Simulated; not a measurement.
# AlBGeH (quartet): PBE0, B3LYP, BHLYP over a scan of the distance Al1–H4, cc-pVDZ, part 3 of 3

Gaussian basis; cc-pVDZ, all electrons in the functionals. The steps go on from the part before.

### Step 24. BHLYP, 1.264 Å

Contents of in.yaml:

```yaml
crystal:
  periodic: [false, false, false]
  atoms:
    - {symbol: Al, position_ang: [0.000000, 0.226904, 1.708766]}
    - {symbol: Ge, position_ang: [0.000000, 0.142250, -0.739570]}
    - {symbol: B, position_ang: [0.000000, -1.565094, 0.429463]}
    - {symbol: H, position_ang: [0.000000, 0.461318, 2.950840]}
basis:
  gaussian: {orbitals: cc-pVDZ}
magnetization: {spin_polarized: true, initial_magnetization: 3}
hamiltonian: {xc: {name: BHLYP}}
```

Run with:

```bash
> dft run in.yaml --threads 1 --pin off --events-out ev --progress --plain --max-ram 2393MiB
```

Log, shortened:

```text
Functional definition: BHLYP
  name "BHLYP"
  cite "Becke, J. Chem. Phys. 98, 1372 (1993) doi:10.1063/1.464304"
  cite "Becke, Phys. Rev. A 38, 3098 (1988) doi:10.1103/PhysRevA.38.3098"
  cite "Lee, Yang & Parr, Phys. Rev. B 37, 785 (1988) doi:10.1103/PhysRevB.37.785"
[...]
686 factors; integrals over basis functions are off by at most 1.0e-3 eV
[...]
mean field -63800.26156700 eV, -2344.6163672166 hartree, gradient 5.9e-6 eV, S^2 3.763043; 1 other end points of the search recorded, 0 dependent functions left out
reference -63800.26171100 eV, -2344.6163725086 hartree; 27, 24 occupied and 37, 40 virtual orbitals, 686 factors
Total energy: -63800.26171100 eV, -2344.6163725086 hartree
```

Run time: 2.4 s. Hardware: 1 thread of Intel Xeon 6975P-C, shared host.

From the report: ⟨S²⟩ of the determinant 3.763 (pure quartet: 3.75).

### Step 25. BHLYP, 1.412 Å

Contents of in.yaml:

```yaml
crystal:
  periodic: [false, false, false]
  atoms:
    - {symbol: Al, position_ang: [0.000000, 0.226656, 1.707451]}
    - {symbol: Ge, position_ang: [0.000000, 0.142002, -0.740885]}
    - {symbol: B, position_ang: [0.000000, -1.565342, 0.428148]}
    - {symbol: H, position_ang: [0.000000, 0.488517, 3.094957]}
basis:
  gaussian: {orbitals: cc-pVDZ}
magnetization: {spin_polarized: true, initial_magnetization: 3}
hamiltonian: {xc: {name: BHLYP}}
```

Launched as before.

Log, shortened:

```text
Functional definition: BHLYP
  name "BHLYP"
  cite "Becke, J. Chem. Phys. 98, 1372 (1993) doi:10.1063/1.464304"
  cite "Becke, Phys. Rev. A 38, 3098 (1988) doi:10.1103/PhysRevA.38.3098"
  cite "Lee, Yang & Parr, Phys. Rev. B 37, 785 (1988) doi:10.1103/PhysRevB.37.785"
[...]
686 factors; integrals over basis functions are off by at most 9.6e-4 eV
[...]
mean field -63801.06899657 eV, -2344.6460397063 hartree, gradient 3.5e-5 eV, S^2 3.762815; 1 other end points of the search recorded, 0 dependent functions left out
reference -63801.06914039 eV, -2344.6460449913 hartree; 27, 24 occupied and 37, 40 virtual orbitals, 686 factors
Total energy: -63801.06914039 eV, -2344.6460449913 hartree
```

Run time: 2.3 s. Hardware: 1 thread of Intel Xeon 6975P-C, shared host.

From the report: ⟨S²⟩ of the determinant 3.763 (pure quartet: 3.75).

### Step 26. BHLYP, 1.586 Å

Contents of in.yaml:

```yaml
crystal:
  periodic: [false, false, false]
  atoms:
    - {symbol: Al, position_ang: [0.000000, 0.226364, 1.705906]}
    - {symbol: Ge, position_ang: [0.000000, 0.141710, -0.742430]}
    - {symbol: B, position_ang: [0.000000, -1.565634, 0.426603]}
    - {symbol: H, position_ang: [0.000000, 0.520464, 3.264233]}
basis:
  gaussian: {orbitals: cc-pVDZ}
magnetization: {spin_polarized: true, initial_magnetization: 3}
hamiltonian: {xc: {name: BHLYP}}
```

The command is unchanged.

Log, shortened:

```text
Functional definition: BHLYP
  name "BHLYP"
  cite "Becke, J. Chem. Phys. 98, 1372 (1993) doi:10.1063/1.464304"
  cite "Becke, Phys. Rev. A 38, 3098 (1988) doi:10.1103/PhysRevA.38.3098"
  cite "Lee, Yang & Parr, Phys. Rev. B 37, 785 (1988) doi:10.1103/PhysRevB.37.785"
[...]
686 factors; integrals over basis functions are off by at most 8.2e-4 eV
[...]
mean field -63801.30422504 eV, -2344.6546841929 hartree, gradient 5.0e-5 eV, S^2 3.762625; 1 other end points of the search recorded, 0 dependent functions left out
reference -63801.30436806 eV, -2344.6546894487 hartree; 27, 24 occupied and 37, 40 virtual orbitals, 686 factors
Total energy: -63801.30436806 eV, -2344.6546894487 hartree
```

Run time: 2.3 s. Hardware: 1 thread of Intel Xeon 6975P-C, shared host.

From the report: ⟨S²⟩ of the determinant 3.763 (pure quartet: 3.75).

### Step 27. BHLYP, 1.713 Å

Contents of in.yaml:

```yaml
crystal:
  periodic: [false, false, false]
  atoms:
    - {symbol: Al, position_ang: [0.000000, 0.226151, 1.704776]}
    - {symbol: Ge, position_ang: [0.000000, 0.141497, -0.743560]}
    - {symbol: B, position_ang: [0.000000, -1.565847, 0.425473]}
    - {symbol: H, position_ang: [0.000000, 0.543834, 3.388060]}
basis:
  gaussian: {orbitals: cc-pVDZ}
magnetization: {spin_polarized: true, initial_magnetization: 3}
hamiltonian: {xc: {name: BHLYP}}
```

Launched as before.

Log, shortened:

```text
Functional definition: BHLYP
  name "BHLYP"
  cite "Becke, J. Chem. Phys. 98, 1372 (1993) doi:10.1063/1.464304"
  cite "Becke, Phys. Rev. A 38, 3098 (1988) doi:10.1103/PhysRevA.38.3098"
  cite "Lee, Yang & Parr, Phys. Rev. B 37, 785 (1988) doi:10.1103/PhysRevB.37.785"
[...]
686 factors; integrals over basis functions are off by at most 7.3e-4 eV
[...]
mean field -63801.20208915 eV, -2344.6509307683 hartree, gradient 2.0e-5 eV, S^2 3.762564; 1 other end points of the search recorded, 0 dependent functions left out
reference -63801.20223236 eV, -2344.6509360311 hartree; 27, 24 occupied and 37, 40 virtual orbitals, 686 factors
Total energy: -63801.20223236 eV, -2344.6509360311 hartree
```

Run time: 2.4 s. Hardware: 1 thread of Intel Xeon 6975P-C, shared host.

From the report: ⟨S²⟩ of the determinant 3.763 (pure quartet: 3.75).

From 1.586 Å: +2.4 kcal/mol.

### Step 28. BHLYP, 1.914 Å

Contents of in.yaml:

```yaml
crystal:
  periodic: [false, false, false]
  atoms:
    - {symbol: Al, position_ang: [0.000000, 0.225814, 1.702989]}
    - {symbol: Ge, position_ang: [0.000000, 0.141160, -0.745347]}
    - {symbol: B, position_ang: [0.000000, -1.566184, 0.423686]}
    - {symbol: H, position_ang: [0.000000, 0.580773, 3.583787]}
basis:
  gaussian: {orbitals: cc-pVDZ}
magnetization: {spin_polarized: true, initial_magnetization: 3}
hamiltonian: {xc: {name: BHLYP}}
```

The command is unchanged.

Log, shortened:

```text
Functional definition: BHLYP
  name "BHLYP"
  cite "Becke, J. Chem. Phys. 98, 1372 (1993) doi:10.1063/1.464304"
  cite "Becke, Phys. Rev. A 38, 3098 (1988) doi:10.1103/PhysRevA.38.3098"
  cite "Lee, Yang & Parr, Phys. Rev. B 37, 785 (1988) doi:10.1103/PhysRevB.37.785"
[...]
686 factors; integrals over basis functions are off by at most 9.5e-4 eV
[...]
mean field -63800.79890333 eV, -2344.6361139628 hartree, gradient 2.4e-5 eV, S^2 3.762699; 1 other end points of the search recorded, 0 dependent functions left out
reference -63800.79904787 eV, -2344.6361192745 hartree; 27, 24 occupied and 37, 40 virtual orbitals, 686 factors
Total energy: -63800.79904787 eV, -2344.6361192745 hartree
```

It took 2.4 s on 1 thread of Intel Xeon 6975P-C, shared host.

From the report: ⟨S²⟩ of the determinant 3.763 (pure quartet: 3.75).

From 1.586 Å: +11.7 kcal/mol.

### Step 29. BHLYP, 2.193 Å

Contents of in.yaml:

```yaml
crystal:
  periodic: [false, false, false]
  atoms:
    - {symbol: Al, position_ang: [0.000000, 0.225346, 1.700510]}
    - {symbol: Ge, position_ang: [0.000000, 0.140692, -0.747826]}
    - {symbol: B, position_ang: [0.000000, -1.566652, 0.421207]}
    - {symbol: H, position_ang: [0.000000, 0.632047, 3.855467]}
basis:
  gaussian: {orbitals: cc-pVDZ}
magnetization: {spin_polarized: true, initial_magnetization: 3}
hamiltonian: {xc: {name: BHLYP}}
```

Same command.

Log, shortened:

```text
Functional definition: BHLYP
  name "BHLYP"
  cite "Becke, J. Chem. Phys. 98, 1372 (1993) doi:10.1063/1.464304"
  cite "Becke, Phys. Rev. A 38, 3098 (1988) doi:10.1103/PhysRevA.38.3098"
  cite "Lee, Yang & Parr, Phys. Rev. B 37, 785 (1988) doi:10.1103/PhysRevB.37.785"
[...]
686 factors; integrals over basis functions are off by at most 1.0e-3 eV
[...]
mean field -63800.04920889 eV, -2344.6085632000 hartree, gradient 3.9e-5 eV, S^2 3.764589; 3 other end points of the search recorded, 0 dependent functions left out
reference -63800.04935526 eV, -2344.6085685793 hartree; 27, 24 occupied and 37, 40 virtual orbitals, 686 factors
Total energy: -63800.04935526 eV, -2344.6085685793 hartree
```

Wall time 3 s (1 thread of Intel Xeon 6975P-C, shared host).

From the report: ⟨S²⟩ of the determinant 3.765 (pure quartet: 3.75).

From 1.586 Å: +28.9 kcal/mol.

### Step 30. BHLYP, 2.577 Å

Contents of in.yaml:

```yaml
crystal:
  periodic: [false, false, false]
  atoms:
    - {symbol: Al, position_ang: [0.000000, 0.224702, 1.697097]}
    - {symbol: Ge, position_ang: [0.000000, 0.140048, -0.751239]}
    - {symbol: B, position_ang: [0.000000, -1.567296, 0.417794]}
    - {symbol: H, position_ang: [0.000000, 0.702617, 4.229393]}
basis:
  gaussian: {orbitals: cc-pVDZ}
magnetization: {spin_polarized: true, initial_magnetization: 3}
hamiltonian: {xc: {name: BHLYP}}
```

The command is unchanged.

Log, shortened:

```text
Functional definition: BHLYP
  name "BHLYP"
  cite "Becke, J. Chem. Phys. 98, 1372 (1993) doi:10.1063/1.464304"
  cite "Becke, Phys. Rev. A 38, 3098 (1988) doi:10.1103/PhysRevA.38.3098"
  cite "Lee, Yang & Parr, Phys. Rev. B 37, 785 (1988) doi:10.1103/PhysRevB.37.785"
[...]
686 factors; integrals over basis functions are off by at most 8.2e-4 eV
[...]
mean field -63799.10273750 eV, -2344.5737810181 hartree, gradient 4.5e-6 eV, S^2 4.092276; 6 other end points of the search recorded, 0 dependent functions left out
reference -63799.10288750 eV, -2344.5737865304 hartree; 27, 24 occupied and 37, 40 virtual orbitals, 686 factors
Total energy: -63799.10288750 eV, -2344.5737865304 hartree
```

It took 6.5 s on 1 thread of Intel Xeon 6975P-C, shared host.

From the report: ⟨S²⟩ of the determinant 4.092 (pure quartet: 3.75).

From 1.586 Å: +50.8 kcal/mol.

### Step 31. BHLYP, 2.918 Å

Contents of in.yaml:

```yaml
crystal:
  periodic: [false, false, false]
  atoms:
    - {symbol: Al, position_ang: [0.000000, 0.224130, 1.694066]}
    - {symbol: Ge, position_ang: [0.000000, 0.139476, -0.754270]}
    - {symbol: B, position_ang: [0.000000, -1.567868, 0.414763]}
    - {symbol: H, position_ang: [0.000000, 0.765285, 4.561447]}
basis:
  gaussian: {orbitals: cc-pVDZ}
magnetization: {spin_polarized: true, initial_magnetization: 3}
hamiltonian: {xc: {name: BHLYP}}
```

The command is unchanged.

Log, shortened:

```text
Functional definition: BHLYP
  name "BHLYP"
  cite "Becke, J. Chem. Phys. 98, 1372 (1993) doi:10.1063/1.464304"
  cite "Becke, Phys. Rev. A 38, 3098 (1988) doi:10.1103/PhysRevA.38.3098"
  cite "Lee, Yang & Parr, Phys. Rev. B 37, 785 (1988) doi:10.1103/PhysRevB.37.785"
[...]
686 factors; integrals over basis functions are off by at most 7.6e-4 eV
[...]
mean field -63798.74074279 eV, -2344.5604779578 hartree, gradient 6.9e-6 eV, S^2 4.336484; 11 other end points of the search recorded, 0 dependent functions left out
reference -63798.74089893 eV, -2344.5604836960 hartree; 27, 24 occupied and 37, 40 virtual orbitals, 686 factors
Total energy: -63798.74089893 eV, -2344.5604836960 hartree
```

Run time: 12 s. Hardware: 1 thread of Intel Xeon 6975P-C, shared host.

From the report: ⟨S²⟩ of the determinant 4.336 (pure quartet: 3.75). The determinant is far from a pure spin state, so its energy mixes those of several spin states (harmless only where they are near-degenerate, as at dissociation).

From 1.586 Å: +59.1 kcal/mol.

### Step 32. BHLYP, 3.526 Å

Contents of in.yaml:

```yaml
crystal:
  periodic: [false, false, false]
  atoms:
    - {symbol: Al, position_ang: [0.000000, 0.223110, 1.688662]}
    - {symbol: Ge, position_ang: [0.000000, 0.138456, -0.759674]}
    - {symbol: B, position_ang: [0.000000, -1.568888, 0.409359]}
    - {symbol: H, position_ang: [0.000000, 0.877021, 5.153496]}
basis:
  gaussian: {orbitals: cc-pVDZ}
magnetization: {spin_polarized: true, initial_magnetization: 3}
hamiltonian: {xc: {name: BHLYP}}
```

Same command.

Log, shortened:

```text
Functional definition: BHLYP
  name "BHLYP"
  cite "Becke, J. Chem. Phys. 98, 1372 (1993) doi:10.1063/1.464304"
  cite "Becke, Phys. Rev. A 38, 3098 (1988) doi:10.1103/PhysRevA.38.3098"
  cite "Lee, Yang & Parr, Phys. Rev. B 37, 785 (1988) doi:10.1103/PhysRevB.37.785"
[...]
686 factors; integrals over basis functions are off by at most 7.6e-4 eV
[...]
mean field -63798.87312631 eV, -2344.5653429627 hartree, gradient 1.4e-5 eV, S^2 3.783711; 4 other end points of the search recorded, 0 dependent functions left out
reference -63798.87329139 eV, -2344.5653490291 hartree; 27, 24 occupied and 37, 40 virtual orbitals, 686 factors
Total energy: -63798.87329139 eV, -2344.5653490291 hartree
```

Run time: 4.5 s. Hardware: 1 thread of Intel Xeon 6975P-C, shared host.

From the report: ⟨S²⟩ of the determinant 3.784 (pure quartet: 3.75).

From 1.586 Å: +56.1 kcal/mol.

### Step 33. BHLYP, 4.331 Å

Contents of in.yaml:

```yaml
crystal:
  periodic: [false, false, false]
  atoms:
    - {symbol: Al, position_ang: [0.000000, 0.221759, 1.681508]}
    - {symbol: Ge, position_ang: [0.000000, 0.137105, -0.766828]}
    - {symbol: B, position_ang: [0.000000, -1.570239, 0.402205]}
    - {symbol: H, position_ang: [0.000000, 1.024961, 5.937377]}
basis:
  gaussian: {orbitals: cc-pVDZ}
magnetization: {spin_polarized: true, initial_magnetization: 3}
hamiltonian: {xc: {name: BHLYP}}
```

The command is unchanged.

Log, shortened:

```text
Functional definition: BHLYP
  name "BHLYP"
  cite "Becke, J. Chem. Phys. 98, 1372 (1993) doi:10.1063/1.464304"
  cite "Becke, Phys. Rev. A 38, 3098 (1988) doi:10.1103/PhysRevA.38.3098"
  cite "Lee, Yang & Parr, Phys. Rev. B 37, 785 (1988) doi:10.1103/PhysRevB.37.785"
[...]
687 factors; integrals over basis functions are off by at most 7.6e-4 eV
[...]
mean field -63798.92661115 eV, -2344.5673084942 hartree, gradient 1.5e-5 eV, S^2 3.783947; 5 other end points of the search recorded, 0 dependent functions left out
reference -63798.92679143 eV, -2344.5673151194 hartree; 27, 24 occupied and 37, 40 virtual orbitals, 687 factors
Total energy: -63798.92679143 eV, -2344.5673151194 hartree
```

Run time: 4.5 s. Hardware: 1 thread of Intel Xeon 6975P-C, shared host.

From the report: ⟨S²⟩ of the determinant 3.784 (pure quartet: 3.75).

From 1.586 Å: +54.8 kcal/mol.

### Step 34. BHLYP, 5.329 Å

Contents of in.yaml:

```yaml
crystal:
  periodic: [false, false, false]
  atoms:
    - {symbol: Al, position_ang: [0.000000, 0.220085, 1.672638]}
    - {symbol: Ge, position_ang: [0.000000, 0.135431, -0.775698]}
    - {symbol: B, position_ang: [0.000000, -1.571913, 0.393335]}
    - {symbol: H, position_ang: [0.000000, 1.208371, 6.909195]}
basis:
  gaussian: {orbitals: cc-pVDZ}
magnetization: {spin_polarized: true, initial_magnetization: 3}
hamiltonian: {xc: {name: BHLYP}}
```

Same command.

Log, shortened:

```text
Functional definition: BHLYP
  name "BHLYP"
  cite "Becke, J. Chem. Phys. 98, 1372 (1993) doi:10.1063/1.464304"
  cite "Becke, Phys. Rev. A 38, 3098 (1988) doi:10.1103/PhysRevA.38.3098"
  cite "Lee, Yang & Parr, Phys. Rev. B 37, 785 (1988) doi:10.1103/PhysRevB.37.785"
[...]
686 factors; integrals over basis functions are off by at most 7.6e-4 eV
[...]
mean field -63798.93612768 eV, -2344.5676582200 hartree, gradient 1.5e-5 eV, S^2 3.784025; 5 other end points of the search recorded, 0 dependent functions left out
reference -63798.93631636 eV, -2344.5676651540 hartree; 27, 24 occupied and 37, 40 virtual orbitals, 686 factors
Total energy: -63798.93631636 eV, -2344.5676651540 hartree
```

It took 4.6 s on 1 thread of Intel Xeon 6975P-C, shared host.

From the report: ⟨S²⟩ of the determinant 3.784 (pure quartet: 3.75).

From 1.586 Å: +54.6 kcal/mol.

### Step 35. Against the wave-function levels

The yardstick is UCCSDT(Q), where the cluster series has nearly closed. It comes from earlier runs at the same points. Energies in kcal/mol, counted from 1.586 Å; blanks weren't run or aren't comparable.

| level | 1.264 Å | 1.412 Å | 1.586 Å | 1.713 Å | 1.914 Å | 2.193 Å | 2.577 Å | 2.918 Å | 3.526 Å | 4.331 Å | 5.329 Å |
| --- | --- | --- | --- | --- | --- | --- | --- | --- | --- | --- | --- |
| UCCSDT(Q) | 25.5 | 6.1 | 0.0 | 1.8 | 10.2 |  |  |  |  |  |  |
| PBE0 | 25.6 | 6.3 | 0.0 | 1.7 | 10.1 | 26.2 | 47.8 | 55.2 | 51.6 | 50.5 | 50.5 |
| B3LYP | 24.8 | 6.0 | 0.0 | 1.8 | 10.1 | 25.7 | 46.8 | 55.1 | 51.8 | 50.6 | 50.4 |
| BHLYP | 24.0 | 5.4 | 0.0 | 2.4 | 11.7 | 28.9 | 50.8 | 59.1 | 56.1 | 54.8 | 54.6 |

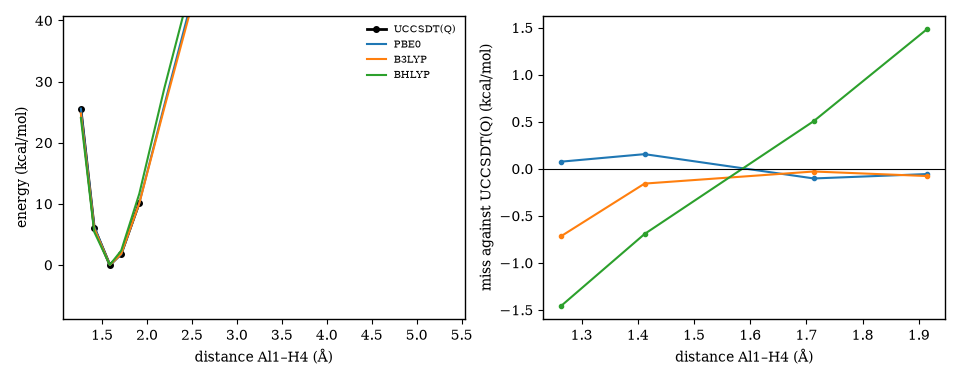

Left: the curves (the axis may cut off levels that run far away). Right: misses against UCCSDT(Q), in the same colours.

Largest miss and mean time a point (UCCSDT(Q) took 71 s a point; shared hosts):

| level | largest miss (kcal/mol) | where | time a point |
| --- | --- | --- | --- |
| PBE0 | +0.2 | 1.412 Å | 3.8 s |
| B3LYP | -0.7 | 1.264 Å | 4.5 s |
| BHLYP | +1.5 | 1.914 Å | 4.3 s |

### Step 36. Outcome

This closing draws on all 3 parts.

| quantity | value |
| --- | --- |
| span of the UCCSDT(Q) curve (points where it is known) | 25.5 kcal/mol |
| largest miss, PBE0 | +0.2 kcal/mol (1.412 Å) |
| largest miss, B3LYP | -0.7 kcal/mol (1.264 Å) |
| largest miss, BHLYP | +1.5 kcal/mol (1.914 Å) |

What this shows: Misses are known at 4 of 10 points at best, and only functionals with that many are ranked. Of the functionals, PBE0 keep the smallest largest miss at the points compared (at most 0.2 kcal/mol) and BHLYP strays most (1.5 kcal/mol, at 1.914 Å). BHLYP clearly breaks the spin symmetry at some points (⟨S²⟩ up to 0.59 above the pure value), so energy there is bought with a mixed spin. Functionals and the yardstick converge differently with the basis, so part of each miss in cc-pVDZ is the basis.
